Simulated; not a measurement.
**Single-point calculation, with input and output: TaNi$_{3}$**

System: TaNi$_{3}$ (I4/mmm, 4 atoms in the cell).
Method: DFT PBE, scalar-relativistic, plane waves, PAW, spin-polarised.

The structure derives from an entry of the Crystallography Open Database. It belongs to a series of runs on one base structure; here: bands on a fine mesh, Fermi surface. Figures and captions count atoms from 1; the log counts them from 0 in places.

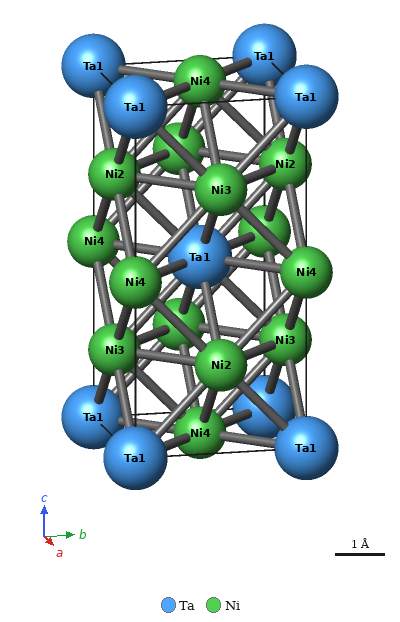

*The structure as given in the input (ball-and-stick view of the cell 2 times as large as that of the calculation, set on its symmetry axes, seen slightly off an axis; atoms are numbered from 1 in the order of the input). An atom can appear more than once, as a periodic image.*

Near neighbours in the periodic cell (some may lie outside the picture): Ta has 12 Ni at 2.56 to 2.60 Å; Ni has 8 Ni at 2.56 to 2.60 Å and 4 Ta at 2.56 to 2.60 Å.

Input file:
```yaml
crystal:
  lattice:
    - [-1.8134994656, 1.8134994656, 3.7274989016]
    - [1.8134994656, -1.8134994656, 3.7274989016]
    - [1.8134994656, 1.8134994656, -3.7274989016]
  atoms:
    - { symbol: Ta, position: [0.0, 0.0, 0.0] }
    - { symbol: Ni, position: [0.75, 0.25, 0.5], spin: 0.05 }
    - { symbol: Ni, position: [0.25, 0.75, 0.5], spin: 0.05 }
    - { symbol: Ni, position: [0.5, 0.5, 0.0], spin: 0.05 }
basis:
  ecutwfc: 420
  ecutrho_ratio: 4
kpoints:
  mp_grid: { grid: [14, 14, 14] }
hamiltonian:
  xc: pbe
scf:
  occupations: { method: gaussian, width: 0.05 }
  lower_state_search: "off"
output:
  forces: true
  stress: true
  eigenvalues: true
  populations: true
  eigenstates:
    nscf_kmesh: { grid: [18, 18, 18] }
    de_dk: true
    e_range: [-2.5, 2.5]
  write_density: true
  write_potential: true
  elf: true
  volumetric_format: npy
magnetization:
  spin_polarized: true
checkpoint:
  read: start.run
  write: ck
  compress: false
  write_wavefunctions: false
  write_every: 100000
```

Run as:
```bash
dft run input.yaml --threads 4 --pin off --max-ram 9216MiB --backend cpu --events-out ev --progress --plain --runs-dir out
```

What the program printed:
```
Warning: checkpoint.read: spin seed differs: saved 807380432a09…, current d92d2d66df2e…; the loaded state replaces the seed-built initial guess (but the starting_ns of a DFT+U solve that opens without the state's occupation matrices), so the run may converge into the producing seed's basin, or, where the symmetry group that follows from this deck's starting moments and starting_ns does not hold the saved magnetisation, lose that magnetisation at its first build. Where atoms have moved since the state was saved, this difference can also decide whether moments are moved with them. A self-consistent run of this deck without the state starts from its starting moments and, under a DFT+U term, its starting_ns
Engine: dft, aarch64-unknown-linux-gnu
Pseudopotentials: kind: paw
Pseudopotential: Ta, paw, valence charge 13, recommended cutoff 420 eV (normal), Ta.paw
Pseudopotential: Ni, paw, valence charge 18, recommended cutoff 420 eV (normal), Ni.paw
Functional definition: PBE
  parameter kappa = 0.804
  parameter beta = 0.06672455060314922
  exchange = pbe_x(kappa = kappa, mu = beta*pi^2/3)
  correlation = pbe_c(beta = beta)
Crystal: 4 atoms, lattice volume = 49.036 Å³
Basis set: ecut = 420 eV, 977 PW (Γ), exchange–correlation on 64×64×64 points (8 copies of the dense FFT grid, shifted against one another)
Bands: 41, of which v1, the nominal top of the filled ones, is band 34 counted from 1 (33 counted from 0)
Symmetry: 16 space group operations
Space group: I4/mmm (ITA 139), of the structure as read, at distance tolerance 3.7e-5 Å
Magnetic group: BNS 139.531 (UNI 1191), of the structure as read, at distance tolerance 3.7e-5 Å
k-points: 244 of 2744
Non-local potential: Ta, projectors of the file, l = 0: 3, l = 1: 2, l = 2: 2, l = 3: 1
Non-local potential: Ni, projectors of the file, l = 0: 3, l = 1: 2, l = 2: 3, l = 3: 1
PAW form: soft (Blöchl's): semilocal exchange-correlation on the pseudo side does not see the compensation charge
PAW one-centre angular grid: Ta, 590 points (default); XC on 64 Gauss nodes
PAW one-centre angular grid: Ni, 590 points (default); XC on 64 Gauss nodes
Initial density: read from a saved state, or passed on in memory by an earlier SCF of this step, an earlier step, the calling program or the single point that the run made first
Stability of the state it starts from, as read at its close in the collinear treatment: not read negative (Ritz values of 1 − χ₀K, real part plus size of imaginary part, from 0.87 to 0.91, by its mixing steps under the symmetry group of the SCF that read it); its run was given moments
Starting moments: Σ|m| = 0.15 μB on 3 of 4 sites; this step starts from the density that it was given
Initial wavefunctions: pseudopotential atomic-orbital guess
Functional: x = pbe(κ = 0.804, μ = 0.2195149727645171), c = pbe(β = 0.06672455060314922)
iter 1 solved again at ethr=9.17e-8 eV; its pass at ethr=3.10e-3 eV (dr2=6.15e-5 eV) is discarded
SCF iter   1: F=—  HF=-27452.882332 eV  |F-HF|=—  |Δ(HF+E_count)|=         —  Δρ=3.94e-6 (↑3.94e-6 ↓3.89e-6)  dr2=2.27e-8  dr2_m=5.57e-13  M=-0.000 μB ∫|m|=0.000 μB  β_m=0.30  ethr=9.17e-8  ⟨swp⟩=3.1  Hψ=122840  notcnv=0
preconditioner: auto → Kerker (q_TF=auto, 2.874 Å⁻¹)  [metal: Δε(μ)=0.006 eV  Ē_g=6.243 eV  σ=0.050 eV  W_gap=0.07  n_scr=14 (ndim 8)  ℏωp=31.4 eV  f_vac=0.000  D(μ)=1.62/eV (n_scr^D=10)]
spin=Collinear: Kerker preconditioning applied to the charge; magnetization (m = ρ↑ − ρ↓) channel mixes plain (no charge-response kernel on spin).
SCF iter   2: F=—  HF=-27452.882331 eV  |F-HF|=—  |Δ(HF+E_count)|=   8.80e-7  Δρ=4.29e-6 (↑4.25e-6 ↓4.29e-6)  dr2=2.50e-8  dr2_m=3.98e-13  M=-0.000 μB ∫|m|=0.000 μB  β_m=0.30  ethr=3.39e-11  ⟨swp⟩=3.0  Hψ=44918  notcnv=0
SCF iter   3: F=—  HF=-27452.882331 eV  |F-HF|=—  |Δ(HF+E_count)|=   1.97e-9  Δρ=6.66e-7 (↑6.36e-7 ↓6.66e-7)  dr2=5.35e-10  dr2_m=3.32e-13  M=-0.000 μB ∫|m|=0.000 μB  β_m=0.42  ethr=3.39e-11  ⟨swp⟩=1.3  Hψ=20156  notcnv=0
SCF iter   4: F=—  HF=-27452.882331 eV  |F-HF|=—  |Δ(HF+E_count)|=  5.46e-11  Δρ=4.58e-7 (↑4.58e-7 ↓4.42e-7)  dr2=3.12e-10  dr2_m=1.96e-13  M=-0.000 μB ∫|m|=0.000 μB  β_m=0.36  ethr=1.00e-12  ⟨swp⟩=2.0  Hψ=27377  notcnv=0
SCF iter   5: F=—  HF=-27452.882331 eV  |F-HF|=—  |Δ(HF+E_count)|=  2.18e-11  Δρ=3.20e-7 (↑3.20e-7 ↓3.03e-7)  dr2=1.50e-10  dr2_m=8.40e-14  M=-0.000 μB ∫|m|=0.000 μB  β_m=0.49  ethr=1.00e-12  ⟨swp⟩=1.0  Hψ=20008  notcnv=0
SCF iter   6: F=—  HF=-27452.882331 eV  |F-HF|=—  |Δ(HF+E_count)|=  7.28e-12  Δρ=1.67e-7 (↑1.55e-7 ↓1.67e-7)  dr2=3.49e-11  dr2_m=2.21e-14  M=-0.000 μB ∫|m|=0.000 μB  β_m=0.75  ethr=1.00e-12  ⟨swp⟩=1.0  Hψ=20008  notcnv=0
SCF iter   7: F=-27452.882331 eV  HF=-27452.882331 eV  |F-HF|=7.28e-12  |Δ(HF+E_count)|=  7.28e-12  Δρ=5.61e-8 (↑5.61e-8 ↓5.60e-8)  dr2=3.94e-12  dr2_m=1.15e-15  M=-0.000 μB ∫|m|=0.000 μB  ethr=1.00e-12  ⟨swp⟩=5.1  Hψ=82884  notcnv=0
WARN: the starting moments were not kept: the SCF closed with an absolute magnetisation of 3.0e-8 μB, where they sum to 0.15 μB in size (3 sites). That is at most 0.1 of that sum. Measured as dr2_m measures the in/out step, that magnetisation stands 7.4e-16 eV from none, at or under the dr2_threshold of 1.0e-11 eV: it is no larger than a step whose dr2_m would equal this threshold. The system may hold no moment; this SCF shows only that its start led to no more than that. This SCF took its magnetisation from a saved state (the deck's checkpoint.read, a session's seed or a resume), or from the single point or search that the run made first, and not from the starting moments. Where the run's atoms have moved since that state, how it is taken is a key of its own (checkpoint.density_extrapolation: follow_atoms, where typed, takes the whole of its magnetisation to them with its atoms, but for some exceptions; the density_extrapolation keyword of a session's seed is the same key). To be rid of a resumed run's state, run its deck in a fresh run directory. To be rid of the state of a single point that the run made first, give starting moments in the input or, where a deck that gives them still makes one, type scf.lower_state_search: off. To try another start, run it without that state.
SCF 1 converged in 7 iterations: F = -27452.882331 eV  dr2 = 3.94e-12
  greatest PAW one-centre occupation: 1.000 electrons in one spin orbital (limit 2), on the Ni atom at site 3 (counted from 0), in its partial waves of l = 1
NSCF: frozen V_eff on 480 k-points
SCF converged after 7 iterations
Magnetization: -0.0000 μB (33.5000 up, 33.5000 down)
Absolute magnetization: 0.0000 μB (∫|ρ↑−ρ↓|, with the PAW one-centre terms)
Spin contamination: 0.0000 ħ² per cell (⟨S²⟩ above its minimum at these occupations)
Per-site moments (μB) at R_I (Å): [(3.6772282613609514e-9, 1.0579286600882507), (-1.0257385385967416e-9, 1.0579286600882507), (-1.0257384510157988e-9, 1.0579286600882507), (-1.4092261886491289e-8, 1.0579286600882507)]
Free energy (F): -27452.882331 eV
Harris-Foulkes:  -27452.882331 eV  (|F-HF|=7.28e-12)
Internal energy: -27452.880300 eV  (E = F + TS)
E sigma→0 (E₀):  -27452.881315 eV
Entropy (-TS):   -0.002031 eV (-0.508 meV/atom)
Fermi energy:    19.338727 eV
--- Per-component energies (eV) ---
  E_band       = -904.424652
  E_kinetic    = 1216.918840
  E_local      = -11427.802864  (includes V_loc(G=0)·N_el)
  E_nonlocal   = 1917.578567
  E_hartree    = 4805.584467
  E_xc         = -474.985209
  E_vxc        = -534.948198  (∫ρ·V_xc dr)
  E_paw        = -13284.702611  (= ΣΔE_a)
  E_vpaw       = -1687.341807  (= ΣTr[D̂ρ^β])
  E_aug_tail   = 0.001726  (compensation charges beyond the density's cutoff)
  E_ewald      = -10205.473215
  E_smearing   = -0.002031  (= −TS)
  E_closure    = 0.000000  (closes the sum)
  Σ components = -27452.882331   (vs F -27452.882331, Δ=0.00e0)
--- Forces (eV/Å), atoms counted from 1 ---
  atom   1  Ta    -0.00000000     0.00000000     0.00000000
  atom   2  Ni    -0.00000000     0.00000000     0.00000000
  atom   3  Ni    -0.00000000    -0.00000000     0.00000000
  atom   4  Ni    -0.00000000     0.00000000    -0.00000000
  max |Σ_I F_I| component: 4.16e-17 eV/Å
--- Stress (GPa, compression-positive) ---
        2.147587       0.000000       0.000000
        0.000000       2.147587       0.000000
       -0.000000       0.000000       2.801302
  P = ⅓ Tr σ = 2.3655 GPa (23.655 kbar)
--- Band table (eV; the first three rows and the last of 488) ---
  k-point 0 ↑: bands = ["-83.9613", "-83.9413", "-83.9411", "-48.7493", "-44.4435", "-44.4435", "-44.4067", "-44.3821", "-44.3585", "-44.3585", "-44.2809", "-44.2809", "-44.1473", "-15.2577", "-15.2577", "-15.2549", "10.1893", "14.4647", "15.0291", "15.2515", "15.9670", "16.5922", "16.5922", "16.7091", "16.7091", "17.1489", "17.4355", "17.4355", "17.8950", "18.1415", "18.4554", "19.0520", "20.4775", "20.5003", "20.6732", "20.6732", "21.4166", "23.0888", "27.0208", "27.0208", "27.7781"]
  k-point 1 ↑: bands = ["-83.9608", "-83.9416", "-83.9412", "-48.7493", "-44.4447", "-44.4433", "-44.4060", "-44.3812", "-44.3593", "-44.3544", "-44.2850", "-44.2806", "-44.1474", "-15.2632", "-15.2610", "-15.2547", "10.3370", "14.5572", "15.1307", "15.3085", "16.0173", "16.4301", "16.6189", "16.6602", "16.7537", "17.1868", "17.3942", "17.4491", "17.9177", "18.1439", "18.4216", "18.9825", "19.8936", "20.3670", "20.5208", "20.6490", "22.3038", "22.6252", "26.9806", "27.0446", "27.8263"]
  k-point 2 ↑: bands = ["-83.9595", "-83.9427", "-83.9415", "-48.7493", "-44.4480", "-44.4429", "-44.4037", "-44.3790", "-44.3613", "-44.3430", "-44.2966", "-44.2799", "-44.1476", "-15.2775", "-15.2701", "-15.2540", "10.7685", "14.8117", "15.4254", "15.4679", "16.0186", "16.1667", "16.3686", "16.8360", "16.8835", "17.2814", "17.2978", "17.5087", "17.8904", "18.1380", "18.3287", "18.8506", "18.9702", "20.0831", "20.5355", "20.5861", "21.6896", "23.4804", "26.6086", "26.7032", "27.1197"]
  k-point 243 ↓: bands = ["-83.9562", "-83.9462", "-83.9413", "-48.7515", "-44.4498", "-44.4498", "-44.3949", "-44.3811", "-44.3504", "-44.3504", "-44.2827", "-44.2827", "-44.1565", "-15.2741", "-15.2566", "-15.2566", "12.6328", "13.4976", "14.0313", "14.9760", "15.2821", "15.2821", "16.0318", "16.3289", "17.3828", "17.9280", "17.9280", "17.9402", "18.4512", "18.4512", "18.5330", "18.6044", "19.0511", "21.0307", "21.8676", "21.9726", "21.9726", "22.3146", "22.3146", "22.9141", "29.8728"]
--- Löwdin populations: 4 sites ---
  site symbol       q [e]    m [muB]
     0     Ta     13.0353     0.0000
     1     Ni     17.7151    -0.0000
     2     Ni     17.7151    -0.0000
     3     Ni     17.7767    -0.0000
  spilling = 0.011310 (of n_electrons = 67.000000)
--- Fermi surface from the table of eigenstates, both spin states counted (twice the sheets' area in a run without spin) ---
  How far the three rows differ hints at the mesh's error and does not bound it.
  reading                E - E_F (eV)   area (Å⁻²)  resistivity times mean free path along x, y, z (Ω·m²), under one mean free path over the surface
  by tetrahedra                0.0188       22.964  1.2472e-15  1.2472e-15  1.5388e-15
  by the states' slopes        0.0185       22.151  1.2937e-15  1.2937e-15  1.5931e-15
  on every second point        0.0210       23.747  1.2281e-15  1.2281e-15  1.4250e-15
```

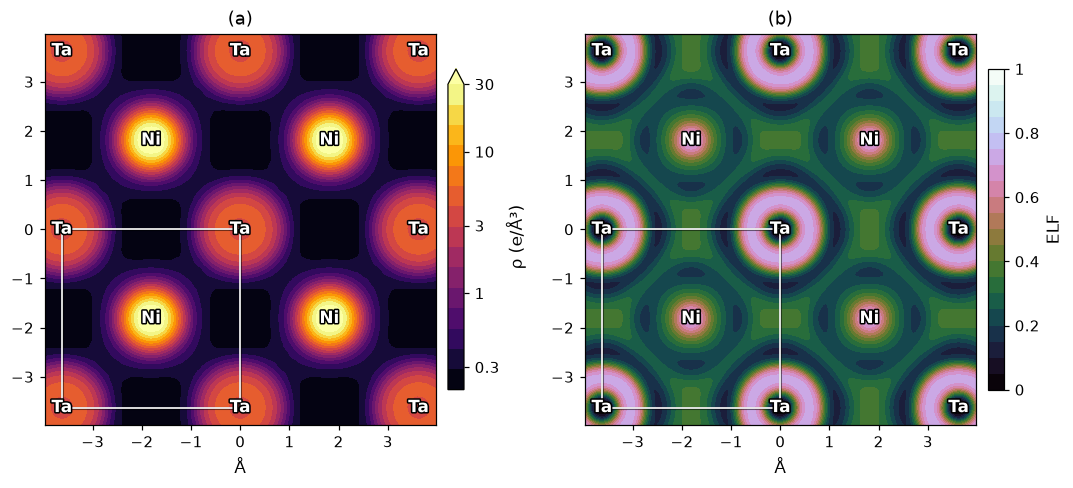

*(a) valence charge density (pseudo); (b) ELF on the (001) plane of the conventional cell.*

The section cuts through Ta and Ni sites. Ta–Ni (2.56 Å): the density is about 0.34 e/Å³ at the midpoint; the ELF is about 0.25 at the midpoint; no shared electron pair. Away from the nuclei the density in this plane falls to 0.21 e/Å³ at its lowest. The strong features right at Ta and Ni lie inside the PAW spheres (semicore, d or f shells) and say nothing about bonding. The fields are those of the smooth PAW valence density.

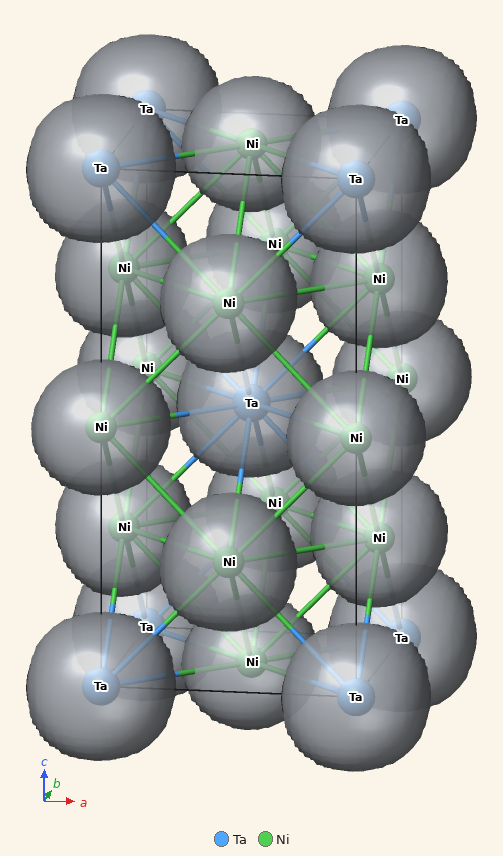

*Isosurface of the valence pseudo-density at 0.5 e/Å³ (grey), seen slightly off an axis. Sticks mark near contacts. The outline is the cell set on symmetry axes.*

At this value the density breaks into separate islands; it holds about 85 % of the electrons treated as valence (semicore included). It is pinched off along the Ta–Ni (2.56 Å) and Ni–Ni (2.56 Å) contacts. On the grid the lowest density along these lines, outside the cores, is 0.33 e/Å³ (Ta–Ni, 2.56 Å) and 0.29 e/Å³ (Ni–Ni, 2.56 Å).

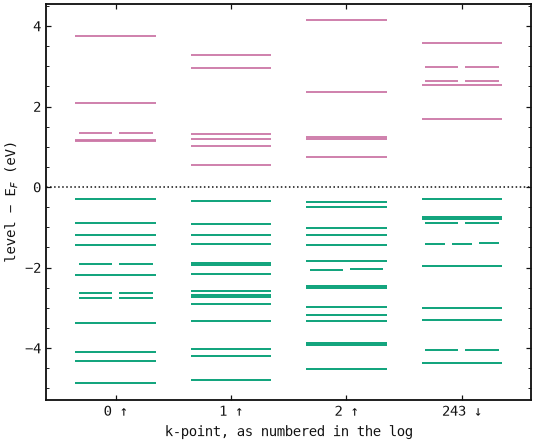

*Kohn–Sham levels near the Fermi level (dotted) at the few k-points that the log prints; levels within 0.02 eV of each other stand side by side.*

The system is metallic on the full mesh.

Key numbers:

```json
{"quantity": "outcome", "value": "converged"}
{"quantity": "space group (tolerance 0.01 Å)", "value": "I4/mmm (139)"}
{"quantity": "electrons treated", "value": "67"}
{"quantity": "free energy", "value": "−27452.8823 eV"}
{"quantity": "Fermi energy", "value": "19.339 eV"}
{"quantity": "gap on the k-point mesh", "value": "none (metallic)"}
{"quantity": "net moment of the cell", "value": "0.00 μB"}
{"quantity": "integrated absolute moment", "value": "0.00 μB"}
{"quantity": "pressure", "value": "2.37 GPa"}
{"quantity": "largest force (length of the vector)", "value": "under 0.001 eV/Å"}
{"quantity": "hardware", "value": "4 threads of Arm Neoverse V1, 24 GiB of memory available, shared host"}
{"quantity": "wall time", "value": "49 s (CPU time 3 min)"}
{"quantity": "peak memory", "value": "1.4 GiB"}
```

Remarks:

Warnings of the run: some starting moments were not kept. Spin–orbit coupling is left out, which matters for Ta.
